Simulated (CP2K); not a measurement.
# C3H4 (propyne): PBE/TZV2P-MOLOPT-PBE-GTH (core potential)

Aim: the energy of C3H4 (propyne). 

The calculation is run with CP2K 2026.2.

1 further run of the same task is left out (set aside as unsound or not needed).

**The experiment to reproduce.**

From NIST CCCBDB, for the gas: dipole moment 0.78 D.

The results are compared with them further down.

### Step 1. The system as given

C3H4: 7 atoms, total charge 0, spin state singlet. SMILES: `C#CC`. Geometry: relaxed at PBE0-D4/def2-TZVP.

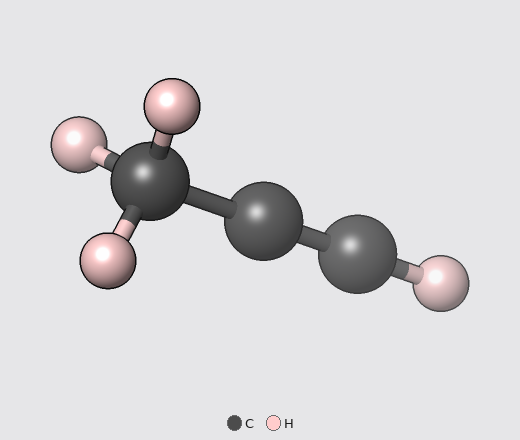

Viewed from a chosen angle; carbon dark grey, hydrogen pink.

### Step 2. A single-point energy at PBE/TZV2P-MOLOPT-PBE-GTH (core potential)

Contents of job.inp:

```
&GLOBAL
  PROJECT job
  RUN_TYPE ENERGY
  PRINT_LEVEL MEDIUM
&END GLOBAL

&FORCE_EVAL
  METHOD QS
  &DFT
    BASIS_SET_FILE_NAME BASIS_MOLOPT_UZH
    POTENTIAL_FILE_NAME POTENTIAL_UZH
    &QS
      METHOD GPW
      EPS_DEFAULT 1.0E-10
    &END QS
    # plane-wave cutoff in Ry
    &MGRID
      CUTOFF 400
      REL_CUTOFF 50
      NGRIDS 4
    &END MGRID
    # isolated system
    &POISSON
      PERIODIC NONE
      POISSON_SOLVER MULTIPOLE
    &END POISSON
    # self-consistent field
    &SCF
      SCF_GUESS ATOMIC
      EPS_SCF 1.0E-06
      MAX_SCF 50
      &OT
        MINIMIZER DIIS
        PRECONDITIONER FULL_SINGLE_INVERSE
      &END OT
      &OUTER_SCF
        EPS_SCF 1.0E-06
        MAX_SCF 8
      &END OUTER_SCF
    &END SCF
    # exchange and correlation
    &XC
      &XC_FUNCTIONAL PBE
      &END XC_FUNCTIONAL
    &END XC
    &PRINT
      &MOMENTS
        PERIODIC F
        REFERENCE COM
        MAX_MOMENT 1
      &END MOMENTS
      &MO_CUBES
        NLUMO 5
        NHOMO -1
        WRITE_CUBE F
      &END MO_CUBES
      &HIRSHFELD OFF
      &END HIRSHFELD
    &END PRINT
  &END DFT
  &SUBSYS
    &CELL
      ABC 10.7 9.2 9.6
      PERIODIC NONE
    &END CELL
    &COORD
      C      4.362555     3.926225     3.973130
      C      5.313415     4.398805     4.531980
      C      6.461875     4.969585     5.207270
      H      3.519485     3.507325     3.477370
      H      6.970975     5.692675     4.565740
      H      6.159415     5.483615     6.122630
      H      7.180515     4.192335     5.477510
    &END COORD
    &KIND C
      BASIS_SET TZV2P-MOLOPT-PBE-GTH-q4
      POTENTIAL GTH-PBE-q4
    &END KIND
    &KIND H
      BASIS_SET TZV2P-MOLOPT-PBE-GTH-q1
      POTENTIAL GTH-PBE-q1
    &END KIND
  &END SUBSYS
&END FORCE_EVAL
```

Run with:

```console
$ OMP_NUM_THREADS=1 cp2k.psmp job.inp > job.out
```

Standard output:

```text
CP2K| version string:                                       CP2K version 2026.2
[...]
 GLOBAL| Method name                                                        CP2K
[...]
 GLOBAL| Run type                                                         ENERGY
[...]
 DFT| Spin restricted Kohn-Sham (RKS) calculation                            RKS
 DFT| Multiplicity                                                             1
[...]
 DFT| Charge                                                                   0
[...]
 FUNCTIONAL| PBE:
 QS| Method:                                                                 GPW
[...]
 QS| Density cutoff [a.u.]:                                                200.0
[...]
 QS| Relative density cutoff [a.u.]:                                        25.0
[...]
                             - Atoms:                                          7
[...]
                             - Spherical basis functions:                    143
[...]
 Number of electrons:                                                         16
[...]
     1 OT DIIS     0.80E-01    1.0     0.13382903       -17.0557421660 -1.71E+01
[...]
    30 OT DIIS     0.80E-01    1.0     0.00000075       -19.3685815451 -2.79E-10
  *** SCF run converged in    30 steps ***
[...]
  Overlap energy of the core charge distribution:               0.00001699501458
  Self energy of the core charge distribution:                -45.62036263995812
  Core Hamiltonian energy:                                     14.42929751231829
  Hartree energy:                                              18.40350065049407
  Exchange-correlation energy:                                 -6.58103406292444
  Total energy:                                               -19.36858154505562
[...]
                     Mulliken Population Analysis
 #  Atom  Element  Kind  Atomic population                           Net charge
       1     C        1          4.189671                             -0.189671
       2     C        1          3.878416                              0.121584
       3     C        1          3.939280                              0.060720
       4     H        2          0.959799                              0.040201
       5     H        2          1.010980                             -0.010980
       6     H        2          1.010871                             -0.010871
       7     H        2          1.010982                             -0.010982
 # Total charge                             16.000000                 -0.000000
[...]
  Dipole moment [Debye]
    X=  0.7053313E+00 Y=  0.3527145E+00 Z=  0.4172542E+00  Total=      0.8921888
[...]
 HOMO - LUMO gap [eV] :    6.811857
 ENERGY| Total FORCE_EVAL ( QS ) energy [hartree]            -19.368581545055623
[...]
```

Run time: 32 s. Hardware: 1 thread of Arm Neoverse V2, shared host; peak memory 0.79 GiB.

### Step 3. What came out

At PBE/TZV2P-MOLOPT-PBE-GTH (core potential):

| quantity | value |
| --- | --- |
| total energy | -19.36858 Eh |
| dipole moment | 0.89 D |
| HOMO energy | -6.47 eV |
| LUMO energy | 0.34 eV |
| HOMO–LUMO gap | 6.81 eV |

In words: Experiment gives 0.78 D for the dipole moment (NIST CCCBDB), so the computed value is 0.11 D (14 %) too high.
